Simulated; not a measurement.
System: Al$_{3}$SiNO, space group P-6m2, 6 atoms in the cell.

```
Al Si N O
1.0
     6.08181    0.00000    0.00000
    -3.04090    5.26700    0.00000
     0.00000    0.00000    2.82889
Al Si N O
3 1 1 1
Direct
  0.47977 0.95955 0.50000
  0.04045 0.52023 0.50000
  0.47977 0.52023 0.50000
  0.66667 0.33333 0.00000
  0.33333 0.66667 0.00000
  0.00000 0.00000 0.00000
```

Computed with an electronic-structure code: DFT PBE, scalar-relativistic, plane waves, PAW, spin-polarised, 6×6×14 k mesh, 420 eV cutoff.

Predict the main features of the band structure. The path is Γ–M–K–Γ–A–L–H–A|L–M|H–K.

A metal: 3 spin-up and 4 spin-down bands cross the Fermi level along this path. Bands cross the Fermi level on Γ–M, K–Γ, Γ–A, L–M and H–K, and not on M–K, A–L, L–H and H–A. At A the nearest levels lie 0.30 eV below and 0.53 eV above the Fermi level.

The structure is an invented one, so it need not be a known or stable phase.

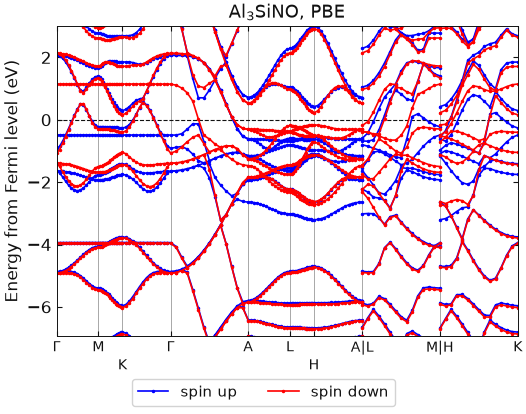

Band structure. Energies are counted from the Fermi level.

The run behind this (6 atoms in its input, 3 SCF iterations) needed 2 min (wall time) on one thread of Arm Neoverse V2, with a peak memory of 0.53 GiB. The host was shared with other jobs. The program was a development build.
